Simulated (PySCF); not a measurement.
# From one method to the next for B2 (triplet)

Starting from one script, swap the method and compare what comes out for B2 (triplet).

Program: PySCF 2.14.0. Level of theory: each script names its method and basis. These are calculated values, not measurements.

## (1) The system as given

B2 (triplet): 2 atoms, charge 0, spin multiplicity 3.

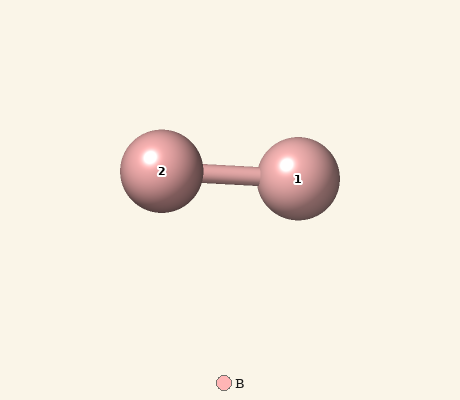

The starting geometry (boron pink); atoms are numbered from 1 in the order of the file.

## (2) The base run

Input file input.py:

```python
from pyscf import gto, dft

mol = gto.M(
    atom='B 0 0 0; B 0 0 1.467',
    basis='def2-svp',
    charge=0,
    spin=2,
    verbose=4,
)
mf = dft.UKS(mol, xc='pbe')
mf.kernel()
mf.stability(internal=True, external=True)
mf.dip_moment()
print('orbital energies (hartree):', [e[max(0, n-3):n+3].round(4) for e, n in zip(mf.mo_energy, mol.nelec)])
```

The run is started by

```console
$ OMP_NUM_THREADS=1 python input.py
```

The program printed:

```text
PySCF version 2.14.0

[INPUT] verbose = 4
[INPUT] num. atoms = 2
[INPUT] num. electrons = 10
[INPUT] charge = 0
[INPUT] spin (= nelec alpha-beta = 2S) = 2
[INPUT] symmetry False subgroup None
[INPUT] Mole.unit = angstrom
[INPUT] Symbol           X                Y                Z      unit          X                Y                Z       unit  Magmom
[INPUT]  1 B      0.000000000000   0.000000000000   0.000000000000 AA    0.000000000000   0.000000000000   0.000000000000 Bohr   0.0
[INPUT]  2 B      0.000000000000   0.000000000000   1.467000000000 AA    0.000000000000   0.000000000000   2.772228224737 Bohr   0.0

nuclear repulsion = 9.01801654601227
number of shells = 12
number of NR pGTOs = 48
number of NR cGTOs = 28
basis = def2-svp
ecp = {}

******** <class 'pyscf.dft.uks.UKS'> ********
method = UKS
initial guess = minao
damping factor = 0
level_shift factor = 0
DIIS = <class 'pyscf.scf.diis.CDIIS'>
diis_start_cycle = 1
diis_space = 8
diis_damp = 0
SCF conv_tol = 1e-09
SCF conv_tol_grad = None
SCF max_cycles = 50
direct_scf = True
direct_scf_tol = 1e-13
number electrons alpha = 6  beta = 4
XC library pyscf.dft.libxc version 7.0.0
    S. Lehtola, C. Steigemann, M. J.T. Oliveira, and M. A.L. Marques.,  SoftwareX 7, 1–5 (2018)
XC functionals = pbe
    J. P. Perdew, K. Burke, and M. Ernzerhof.,  Phys. Rev. Lett. 77, 3865 (1996)
    J. P. Perdew, K. Burke, and M. Ernzerhof.,  Phys. Rev. Lett. 78, 1396 (1997)
    J. P. Perdew, K. Burke, and M. Ernzerhof.,  Phys. Rev. Lett. 77, 3865 (1996)
    J. P. Perdew, K. Burke, and M. Ernzerhof.,  Phys. Rev. Lett. 78, 1396 (1997)
radial grids:
    Treutler-Ahlrichs [JCP 102, 346 (1995); DOI:10.1063/1.469408] (M4) radial grids

becke partition: Becke, JCP 88, 2547 (1988); DOI:10.1063/1.454033
pruning grids: <function nwchem_prune>
grids dens level: 3
symmetrized grids: False
atomic radii adjust function: <function treutler_atomic_radii_adjust>
small_rho_cutoff = 0
Set gradient conv threshold to 3.16228e-05
tot grids = 28096
init E= -49.422824680753
[... the frontier-level lines of each cycle are left out ...]

cycle= 1 E= -49.2681529336459  delta_E= 0.155  |g|= 0.0775  |ddm|= 1.26
cycle= 2 E= -49.2711425434559  delta_E= -0.00299  |g|= 0.0547  |ddm|= 0.45
cycle= 3 E= -49.2740452408753  delta_E= -0.0029  |g|= 0.00852  |ddm|= 0.125
cycle= 4 E= -49.2741242830836  delta_E= -7.9e-05  |g|= 0.00138  |ddm|= 0.0381
cycle= 5 E= -49.2741266511726  delta_E= -2.37e-06  |g|= 9.39e-05  |ddm|= 0.00861
cycle= 6 E= -49.2741266668085  delta_E= -1.56e-08  |g|= 1.33e-05  |ddm|= 0.00036
cycle= 7 E= -49.2741266671223  delta_E= -3.14e-10  |g|= 5.94e-07  |ddm|= 6.33e-05
Extra cycle  E= -49.2741266671228  delta_E= -5.4e-13  |g|= 3.37e-07  |ddm|= 4.3e-06
converged SCF energy = -49.2741266671228  <S^2> = 2.0050497  2S+1 = 3.0033646
uhf_internal: lowest eigs of H = [-0.08453709  0.05944027  0.05947318]
<class 'pyscf.dft.uks.UKS'> wavefunction has an internal instability
uhf_real2complex: lowest eigs of H = [1.65633172e-06 4.69773171e-02 5.34681374e-02]
<class 'pyscf.dft.uks.UKS'> wavefunction is stable in the real -> complex stability analysis
uhf_external: lowest eigs of H = [-0.08304042 -0.05339205 -0.00894957]
<class 'pyscf.dft.uks.UKS'> wavefunction has an UHF/UKS -> GHF/GKS instability
Dipole moment(X, Y, Z, Debye): -0.00000,  0.00000, -0.00000
orbital energies (hartree): [array([-0.261 , -0.2383, -0.2383, -0.1942, -0.0367, -0.0367]), array([-6.5814, -0.4573, -0.2302, -0.181 , -0.1704, -0.1704])]
```

Wall time 3.1 s (1 thread of Arm Neoverse V1, shared host); peak memory 0.2 GiB.

Base result: E(SCF) = -49.274127 Eh, 7 cycles, ⟨S²⟩ = 2.005, μ = 0.00 D, internal unstable; real -> complex stable; UHF/UKS -> GHF/GKS unstable.

The bond length is a typed value, not an optimised one. A lower solution of the same kind exists, so this energy is an upper bound. The triplet is typed in the script; nothing here shows that it is the ground state.

## (3) Pbe0

Edit 1 changes functional: pbe → pbe0.

Changes to input.py since step 2:

```diff
@@ -9,3 +9,3 @@
 )
-mf = dft.UKS(mol, xc='pbe')
+mf = dft.UKS(mol, xc='pbe0')
 mf.kernel()
```

The run is started by

```console
$ OMP_NUM_THREADS=1 python input.py
```

The program printed:

```text
PySCF version 2.14.0

[INPUT] verbose = 4
[INPUT] num. atoms = 2
[INPUT] num. electrons = 10
[INPUT] charge = 0
[INPUT] spin (= nelec alpha-beta = 2S) = 2
[INPUT] symmetry False subgroup None
[INPUT] Mole.unit = angstrom
[INPUT] Symbol           X                Y                Z      unit          X                Y                Z       unit  Magmom
[INPUT]  1 B      0.000000000000   0.000000000000   0.000000000000 AA    0.000000000000   0.000000000000   0.000000000000 Bohr   0.0
[INPUT]  2 B      0.000000000000   0.000000000000   1.467000000000 AA    0.000000000000   0.000000000000   2.772228224737 Bohr   0.0

nuclear repulsion = 9.01801654601227
number of shells = 12
number of NR pGTOs = 48
number of NR cGTOs = 28
basis = def2-svp
ecp = {}

******** <class 'pyscf.dft.uks.UKS'> ********
method = UKS
initial guess = minao
damping factor = 0
level_shift factor = 0
DIIS = <class 'pyscf.scf.diis.CDIIS'>
diis_start_cycle = 1
diis_space = 8
diis_damp = 0
SCF conv_tol = 1e-09
SCF conv_tol_grad = None
SCF max_cycles = 50
direct_scf = True
direct_scf_tol = 1e-13
number electrons alpha = 6  beta = 4
XC library pyscf.dft.libxc version 7.0.0
    S. Lehtola, C. Steigemann, M. J.T. Oliveira, and M. A.L. Marques.,  SoftwareX 7, 1–5 (2018)
XC functionals = pbe0
    C. Adamo and V. Barone.,  J. Chem. Phys. 110, 6158 (1999)
    M. Ernzerhof and G. E. Scuseria.,  J. Chem. Phys. 110, 5029 (1999)
radial grids:
    Treutler-Ahlrichs [JCP 102, 346 (1995); DOI:10.1063/1.469408] (M4) radial grids

becke partition: Becke, JCP 88, 2547 (1988); DOI:10.1063/1.454033
pruning grids: <function nwchem_prune>
grids dens level: 3
symmetrized grids: False
atomic radii adjust function: <function treutler_atomic_radii_adjust>
small_rho_cutoff = 0
Set gradient conv threshold to 3.16228e-05
tot grids = 28096
init E= -49.4317746474055
[... the frontier-level lines of each cycle are left out ...]

cycle= 1 E= -49.2686142186741  delta_E= 0.163  |g|= 0.0542  |ddm|=  1.2
cycle= 2 E= -49.2721565609197  delta_E= -0.00354  |g|= 0.0145  |ddm|= 0.337
cycle= 3 E= -49.2723790277978  delta_E= -0.000222  |g|= 0.00629  |ddm|= 0.0961
cycle= 4 E= -49.2724251511047  delta_E= -4.61e-05  |g|= 0.00114  |ddm|= 0.0241
cycle= 5 E= -49.2724272305644  delta_E= -2.08e-06  |g|= 0.000243  |ddm|= 0.00901
cycle= 6 E= -49.2724274239126  delta_E= -1.93e-07  |g|= 4.44e-05  |ddm|= 0.0012
cycle= 7 E= -49.2724274295324  delta_E= -5.62e-09  |g|= 1.84e-06  |ddm|= 0.000378
cycle= 8 E= -49.2724274295389  delta_E= -6.56e-12  |g|= 1.35e-07  |ddm|= 3.43e-05
Extra cycle  E= -49.2724274295389  delta_E= 1.42e-14  |g|= 4.53e-08  |ddm|= 1.59e-06
converged SCF energy = -49.2724274295389  <S^2> = 2.0055544  2S+1 = 3.0037006
uhf_internal: lowest eigs of H = [-0.15137285  0.03560152  0.03560226]
<class 'pyscf.dft.uks.UKS'> wavefunction has an internal instability
uhf_real2complex: lowest eigs of H = [0.03221878 0.03221898 0.05189993]
<class 'pyscf.dft.uks.UKS'> wavefunction is stable in the real -> complex stability analysis
uhf_external: lowest eigs of H = [-0.11159717 -0.04439179 -0.0019359 ]
<class 'pyscf.dft.uks.UKS'> wavefunction has an UHF/UKS -> GHF/GKS instability
Dipole moment(X, Y, Z, Debye):  0.00000, -0.00000,  0.00000
orbital energies (hartree): [array([-0.2952, -0.2818, -0.2818, -0.1647, -0.0042, -0.0042]), array([-6.8625, -0.5184, -0.26  , -0.1521, -0.1305, -0.1305])]
```

Run time: 3.6 s. Hardware: 1 thread of Arm Neoverse V1, shared host; peak memory 0.2 GiB.

This run: E(SCF) = -49.272427 Eh, 8 cycles, ⟨S²⟩ = 2.006, μ = 0.00 D, internal unstable; real -> complex stable; UHF/UKS -> GHF/GKS unstable.

## (4) CISD (UHF)

Edit 2 changes step after the SCF: stability → cisd; SCF type: UKS → UHF; functional: pbe → none (Hartree–Fock).

Changes to input.py since step 2:

```diff
@@ -1,2 +1,2 @@
-from pyscf import gto, dft
+from pyscf import gto, scf, ci
 
@@ -9,5 +9,5 @@
 )
-mf = dft.UKS(mol, xc='pbe')
+mf = scf.UHF(mol)
 mf.kernel()
-mf.stability(internal=True, external=True)
+ci.CISD(mf).kernel()
 mf.dip_moment()
```

The run is started by

```console
$ OMP_NUM_THREADS=1 python input.py
```

The program printed:

```text
PySCF version 2.14.0

[INPUT] verbose = 4
[INPUT] num. atoms = 2
[INPUT] num. electrons = 10
[INPUT] charge = 0
[INPUT] spin (= nelec alpha-beta = 2S) = 2
[INPUT] symmetry False subgroup None
[INPUT] Mole.unit = angstrom
[INPUT] Symbol           X                Y                Z      unit          X                Y                Z       unit  Magmom
[INPUT]  1 B      0.000000000000   0.000000000000   0.000000000000 AA    0.000000000000   0.000000000000   0.000000000000 Bohr   0.0
[INPUT]  2 B      0.000000000000   0.000000000000   1.467000000000 AA    0.000000000000   0.000000000000   2.772228224737 Bohr   0.0

nuclear repulsion = 9.01801654601227
number of shells = 12
number of NR pGTOs = 48
number of NR cGTOs = 28
basis = def2-svp
ecp = {}

******** <class 'pyscf.scf.uhf.UHF'> ********
method = UHF
initial guess = minao
damping factor = 0
level_shift factor = 0
DIIS = <class 'pyscf.scf.diis.CDIIS'>
diis_start_cycle = 1
diis_space = 8
diis_damp = 0
SCF conv_tol = 1e-09
SCF conv_tol_grad = None
SCF max_cycles = 50
direct_scf = True
direct_scf_tol = 1e-13
number electrons alpha = 6  beta = 4
Set gradient conv threshold to 3.16228e-05
init E= -49.1903953300322
[... the frontier-level lines of each cycle are left out ...]

cycle= 1 E= -48.9868703073651  delta_E= 0.204  |g|= 0.146  |ddm|= 1.17
cycle= 2 E= -49.0135092955066  delta_E= -0.0266  |g|= 0.0423  |ddm|= 0.328
cycle= 3 E= -49.0156458409207  delta_E= -0.00214  |g|= 0.0151  |ddm|= 0.161
cycle= 4 E= -49.0161111333288  delta_E= -0.000465  |g|= 0.0033  |ddm|= 0.114
cycle= 5 E= -49.0161410623815  delta_E= -2.99e-05  |g|= 0.00168  |ddm|= 0.025
cycle= 6 E= -49.0161523468332  delta_E= -1.13e-05  |g|= 0.000673  |ddm|= 0.00796
cycle= 7 E= -49.0161543034774  delta_E= -1.96e-06  |g|= 9.47e-05  |ddm|= 0.00572
cycle= 8 E= -49.0161543333365  delta_E= -2.99e-08  |g|= 2e-05  |ddm|= 0.0006
cycle= 9 E= -49.0161543345126  delta_E= -1.18e-09  |g|= 3.19e-06  |ddm|= 0.000229
cycle= 10 E= -49.0161543345329  delta_E= -2.03e-11  |g|= 5.34e-07  |ddm|= 1.52e-05
Extra cycle  E= -49.0161543345333  delta_E= -4.33e-13  |g|= 2.18e-07  |ddm|= 1.03e-06
converged SCF energy = -49.0161543345333  <S^2> = 2.0112233  2S+1 = 3.0074729

******** <class 'pyscf.ci.ucisd.UCISD'> ********
CISD nocc = (np.int64(6), np.int64(4)), nmo = (28, 28)
max_cycle = 50
direct = 0
conv_tol = 1e-09
max_cycle = 50
max_space = 12
lindep = 0
nroots = 1
Init t2, MP2 energy = -0.148106716081137
UCISD converged
E(UCISD) = -49.18435273661307  E_corr = -0.168198402079777
Dipole moment(X, Y, Z, Debye):  0.00000,  0.00000,  0.00000
orbital energies (hartree): [array([-0.3864, -0.3864, -0.3736, -0.0475,  0.1095,  0.1095]), array([-7.6845, -0.6535, -0.3122, -0.0351,  0.0215,  0.0215])]
```

Wall time 0.98 s (1 thread of Arm Neoverse V1, shared host).

Outcome: E(SCF) = -49.016154 Eh, 10 cycles, E(CISD) − E(SCF) = -0.16820 Eh, ⟨S²⟩ = 2.011, μ = 0.00 D (of the SCF density).

(Part 1 of 3 ends here.)
